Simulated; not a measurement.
**Single-point calculation of KH$_{2}$Se (charge +1)**

- system: KH$_{2}$Se, charge +1
- method: RKS HSE06 (plane-wave form)-D4/def2-TZVPPD

The geometry is a complex of two molecules. The geometry comes from this level: PBE0-D4/def2-TZVP.

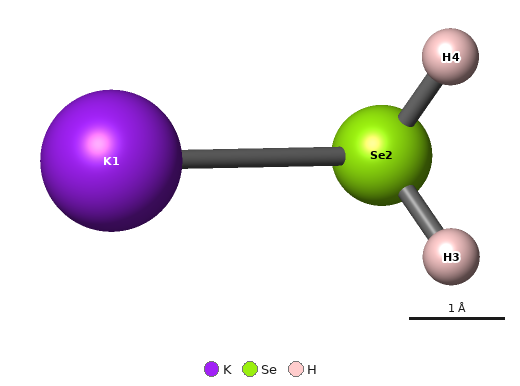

*The structure as given in the input (ball-and-stick view, seen at a tilt; atoms are numbered from 1 in the order of the input). Sticks mark near contacts.*

Bond lengths as drawn: H–Se 1.47 Å and K–Se 3.41 Å.

**Input file**
```yaml
crystal:
  periodic: [false, false, false]
  atoms:
    - {symbol: K, position_ang: [0.001467, -0.010960, -2.710980]}
    - {symbol: Se, position_ang: [-0.066394, -0.624755, 0.645859]}
    - {symbol: H, position_ang: [-1.014764, 0.428111, 1.031577]}
    - {symbol: H, position_ang: [1.079692, 0.207604, 1.033644]}
basis:
  gaussian: {orbitals: "def2-TZVPPD.json"}
total_charge: 1
hamiltonian: {xc: hse06, dispersion: d4}
```

Launched with:
```bash
dft run in.yaml --threads 2 --pin off --events-out ev --progress --plain --max-ram 5222MiB
```

**What the program printed**
```
Functional definition: HSE06
  name "HSE06"
  cite "Heyd, Scuseria & Ernzerhof, J. Chem. Phys. 118, 8207 (2003) doi:10.1063/1.1564060"
  cite "Krukau, Vydrov, Izmaylov & Scuseria, J. Chem. Phys. 125, 224106 (2006) doi:10.1063/1.2404663"
  cite "Heyd & Scuseria, J. Chem. Phys. 120, 7274 (2004) doi:10.1063/1.1668634"
  cite "Ernzerhof & Perdew, J. Chem. Phys. 109, 3313 (1998) doi:10.1063/1.476928"
  cite "Perdew, Burke & Ernzerhof, Phys. Rev. Lett. 77, 3865 (1996) doi:10.1103/PhysRevLett.77.3865"
  parent pbe
  parameter a = 0.25
  parameter omega = 0.11/bohr
  # The whole range is PBE's own exchange, as in plane waves. The composition of these papers is wPBEh.
  exchange = pbe_x - a*pbe_x_sr(omega) + a*exact_x_sr(omega)
  correlation = pbe_c
946 factors; their error is unknown
89 factors; integrals over basis functions are off by at most 1.8e-5 eV
mean field evaluation 1: about -81687.0860 eV, gradient 2.9e1 eV
mean field evaluation 2: about -81687.5332 eV, gradient 3.4e1 eV
mean field evaluation 4: about -81689.6467 eV, gradient 6.1e-1 eV
mean field evaluation 8: about -81690.0223 eV, gradient 6.1e-2 eV
mean field -81690.02226990 eV, -3002.0529469329 hartree, gradient 4.3e-5 eV, S^2 0.000000; 0 other end points of the search recorded, 0 dependent functions left out
reference -81690.02232069 eV, -3002.0529487994 hartree; 27, 27 occupied and 100, 100 virtual orbitals, 946 factors
Total energy: -81690.06092281 eV, -3002.0543674014 hartree
```

**Summary**

- outcome: converged
- total energy: −81690.0609 eV
- mean-field energy: −81690.0223 eV
- dispersion energy: −0.0386 eV
- SCF solution under orbital rotations: stable
- hardware: 2 threads of Arm Neoverse V1, 23 GiB of memory available, shared host
- wall time: 2.2 s (CPU time 4 s)
- peak memory: 0.3 GiB
